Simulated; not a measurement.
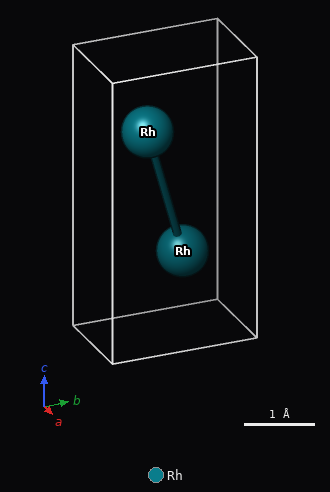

**Figure 1.** The structure (ball-and-stick view of the cell of the calculation, seen slightly off an axis). Near neighbours in the crystal (not all of them lie inside the picture): Rh has 12 Rh at 2.63 to 2.80 Å.

# Single-point calculation of Rh

Rh (P6₃/mmc, 2 atoms in the cell), computed with DFT PBE, scalar-relativistic, plane waves, PAW, no spin polarisation.

The structure derives from a Materials Project entry. It belongs to a series of runs on one base structure; here: ratio of the length along z to the lengths across it x 0.92, volume and fractional coordinates fixed.

## The input
```yaml
crystal:
  lattice:
    - [2.8015838245, 0.0, 0.0]
    - [-1.4007919122, 2.4262427628, 0.0]
    - [0.0, 0.0, 4.1477499766]
  atoms:
    - { symbol: Rh, position: [0.6666666667, 0.3333333333, 0.75] }
    - { symbol: Rh, position: [0.3333333333, 0.6666666667, 0.25] }
basis:
  ecutwfc: 420
kpoints:
  mp_grid: { grid: [30, 30, 16] }
hamiltonian:
  xc: pbe
scf:
  occupations: { method: gaussian, width: 0.15 }
output:
  forces: true
  stress: true
  eigenvalues: true
  write_density: true
  write_potential: true
  elf: true
  volumetric_format: npy
```

Hardware: 1 thread of Intel Xeon Gold (Sapphire Rapids), 64 GiB of memory available, shared host.

Run as:
```bash
dft run input.yaml --threads 1 --pin off --max-ram 2560MiB --backend cpu --events-out ev --progress --plain --runs-dir out
```

## Output
```
Engine: dft, x86_64-unknown-linux-gnu
Pseudopotentials: kind: paw
Pseudopotential: Rh, paw, valence charge 17, recommended cutoff 420 eV (normal), Rh.paw
Functional definition: PBE
  parameter kappa = 0.804
  parameter beta = 0.06672455060314922
  exchange = pbe_x(kappa = kappa, mu = beta*pi^2/3)
  correlation = pbe_c(beta = beta)
Crystal: 2 atoms, lattice volume = 28.194 Å³
Basis set: ecut = 420 eV, 577 PW (Γ), exchange–correlation on 40×40×60 points (8 copies of the dense FFT grid, shifted against one another)
Bands: 21, of which v1, the nominal top of the filled ones, is band 17 counted from 1 (16 counted from 0)
Symmetry: 24 space group operations
Space group: P63/mmc (ITA 194), of the structure as read, at distance tolerance 3.0e-5 Å
k-points: 819 of 14400
Non-local potential: Rh, projectors of the file, l = 0: 3, l = 1: 2, l = 2: 2, l = 3: 1
PAW form: soft (Blöchl's): semilocal exchange-correlation on the pseudo side does not see the compensation charge
PAW one-centre angular grid: Rh, 590 points (default); XC on 64 Gauss nodes
Initial density: superposition of atomic densities (neutral atoms: chi_scale 0, normalization atom), corrected by the library's trained network
Initial wavefunctions: pseudopotential atomic-orbital guess
Functional: x = pbe(κ = 0.804, μ = 0.2195149727645171), c = pbe(β = 0.06672455060314922)
SCF iter   1: F=—  HF=-12805.613108 eV  |F-HF|=—  |Δ(HF+E_count)|=         —  Δρ=5.97e-3  dr2=1.84e-3  ethr=1.77e-3  ⟨swp⟩=4.6  Hψ=64509  notcnv=0
preconditioner: auto → none  [metal: Δε(μ)=0.001 eV  Ē_g=7.434 eV  σ=0.150 eV  W_gap=0.00  n_scr=8 (ndim 8)  ℏωp=29.7 eV  f_vac=0.000  D(μ)=3.86/eV (n_scr^D=54)  sad-step TF]
SCF iter   2: F=—  HF=-12805.616254 eV  |F-HF|=—  |Δ(HF+E_count)|=   3.15e-3  Δρ=3.54e-3  dr2=7.24e-4  ethr=5.43e-6  ⟨swp⟩=2.0  Hψ=31208  notcnv=0
SCF iter   3: F=—  HF=-12805.617135 eV  |F-HF|=—  |Δ(HF+E_count)|=   8.81e-4  Δρ=6.50e-4  dr2=8.58e-5  ethr=2.13e-6  ⟨swp⟩=2.0  Hψ=24626  notcnv=0
SCF iter   4: F=—  HF=-12805.617099 eV  |F-HF|=—  |Δ(HF+E_count)|=   3.65e-5  Δρ=2.24e-4  dr2=6.06e-6  ethr=2.52e-7  ⟨swp⟩=2.2  Hψ=24757  notcnv=0
SCF iter   5: F=—  HF=-12805.617098 eV  |F-HF|=—  |Δ(HF+E_count)|=   1.06e-7  Δρ=6.07e-5  dr2=7.86e-7  ethr=1.78e-8  ⟨swp⟩=2.1  Hψ=26228  notcnv=0
SCF iter   6: F=—  HF=-12805.617098 eV  |F-HF|=—  |Δ(HF+E_count)|=   1.68e-7  Δρ=2.30e-5  dr2=1.19e-7  ethr=2.31e-9  ⟨swp⟩=2.0  Hψ=24627  notcnv=0
SCF iter   7: F=-12805.617098 eV  HF=-12805.617098 eV  |F-HF|=1.00e-8  |Δ(HF+E_count)|=   2.82e-8  Δρ=8.20e-6  dr2=1.42e-8  ethr=2.94e-10  ⟨swp⟩=7.0  Hψ=95701  notcnv=0
SCF 1 converged in 7 iterations: F = -12805.617098 eV  dr2 = 1.42e-8
  greatest PAW one-centre occupation: 1.000 electrons in one spin orbital (limit 2), on the Rh atom at site 1 (counted from 0), in its partial waves of l = 0
```

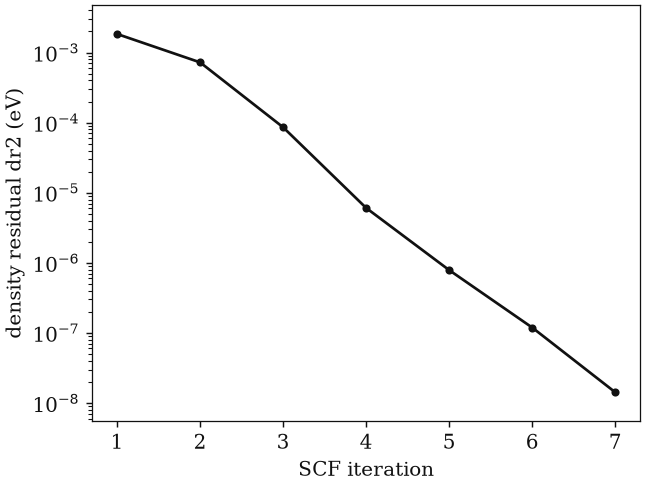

**Figure 2.** Convergence of the self-consistent field: density residual dr2 against the SCF iteration. The residual falls at every step.

```
SCF converged after 7 iterations
Free energy (F): -12805.617098 eV
Harris-Foulkes:  -12805.617098 eV  (|F-HF|=1.00e-8)
Internal energy: -12805.573700 eV  (E = F + TS)
E sigma→0 (E₀):  -12805.595399 eV
Entropy (-TS):   -0.043398 eV (-21.699 meV/atom)
Fermi energy:    21.802833 eV
--- Per-component energies (eV) ---
  E_band       = -190.775565
  E_kinetic    = 1146.293841
  E_local      = -3201.854295  (includes V_loc(G=0)·N_el)
  E_nonlocal   = 709.581856
  E_hartree    = 1127.183318
  E_xc         = -443.552998
  E_vxc        = -556.805043  (∫ρ·V_xc dr)
  E_paw        = -7173.948772  (= ΣΔE_a)
  E_vpaw       = -542.367225  (= ΣTr[D̂ρ^β])
  E_aug_tail   = 0.001729  (compensation charges beyond the density's cutoff)
  E_ewald      = -4969.278379
  E_smearing   = -0.043398  (= −TS)
  E_closure    = 0.000000  (closes the sum)
  Σ components = -12805.617098   (vs F -12805.617098, Δ=0.00e0)
--- Forces (eV/Å), atoms counted from 1 ---
  atom   1  Rh     0.00000000     0.00000000     0.00000000
  atom   2  Rh    -0.00000000    -0.00000000     0.00000000
  max |Σ_I F_I| component: 6.94e-18 eV/Å
--- Stress (GPa, compression-positive) ---
       -4.008540       0.000000       0.000000
        0.000000      -4.008540       0.000000
        0.000000       0.000000      15.883505
  P = ⅓ Tr σ = 2.6221 GPa (26.221 kbar)
--- Band table (eV; the first three rows and the last of 819) ---
  k-point 0: bands = ["-57.0980", "-56.9484", "-25.4276", "-24.7418", "-24.7418", "-24.5918", "-24.5842", "-24.5842", "13.9133", "15.7308", "18.8171", "18.8171", "19.3631", "19.3631", "19.4692", "19.4926", "19.4926", "21.9145", "21.9145", "23.4974", "31.4534"]
  k-point 1: bands = ["-57.0965", "-56.9498", "-25.4198", "-24.7403", "-24.7403", "-24.6001", "-24.5857", "-24.5857", "13.9585", "15.7482", "18.7465", "18.7465", "19.4456", "19.4584", "19.4584", "19.4680", "19.4680", "21.9252", "21.9252", "23.3107", "31.6925"]
  k-point 2: bands = ["-57.0923", "-56.9541", "-25.3969", "-24.7358", "-24.7358", "-24.6249", "-24.5902", "-24.5902", "14.0925", "15.7986", "18.6174", "18.6174", "19.3631", "19.3631", "19.3775", "19.6987", "19.6987", "21.9497", "21.9497", "22.8119", "32.3473"]
  k-point 818: bands = ["-56.9738", "-56.9738", "-25.2098", "-25.2098", "-24.9209", "-24.9209", "-24.6696", "-24.6696", "17.0528", "17.0528", "17.5985", "17.5985", "18.8039", "18.8039", "20.0852", "20.0852", "21.7883", "21.7883", "28.7246", "28.7246", "30.9378"]
```

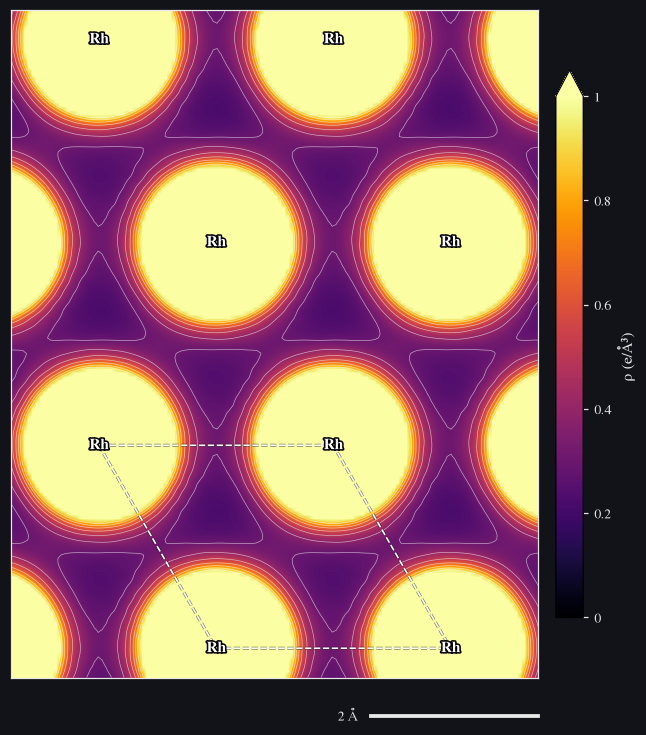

**Figure 3.** Valence pseudo-density on the (001) plane of the conventional cell. Rh–Rh (2.80 Å): ρ at the midpoint is about 0.31 e/Å³. Away from the nuclei the density in this plane falls to 0.22 e/Å³ at its lowest. In a PAW calculation such maps are meaningful between the atoms, not at the nuclei.

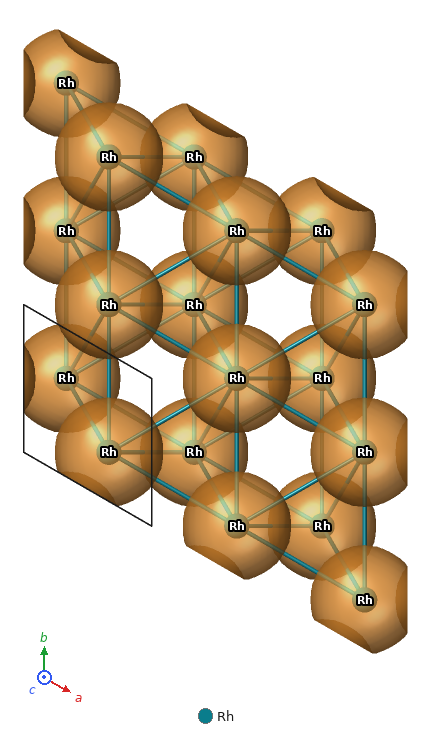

**Figure 4.** Isosurface of the valence electron density at 0.6 e/Å³ (orange), seen along the c axis. Sticks mark near contacts. The outline is the cell set on symmetry axes. At this value the density breaks into separate islands; it holds about 80 % of the electrons treated as valence (semicore included). It is pinched off along the Rh–Rh (2.63 Å) and Rh–Rh (2.80 Å) contacts. On the grid the lowest density along these lines, outside the cores, is 0.41 e/Å³ (Rh–Rh, 2.63 Å) and 0.31 e/Å³ (Rh–Rh, 2.80 Å).

## Results in brief

| quantity | value |
| --- | --- |
| outcome | converged |
| space group (tolerance 0.01 Å) | P6₃/mmc (194) |
| electrons treated | 34 |
| free energy | −12805.6171 eV |
| Fermi energy | 21.803 eV |
| gap on the k-point mesh | none (metallic) |
| pressure | 2.62 GPa |
| largest force (length of the vector) | under 0.001 eV/Å |
| wall time | 16 s |
| peak memory | 0.66 GiB |
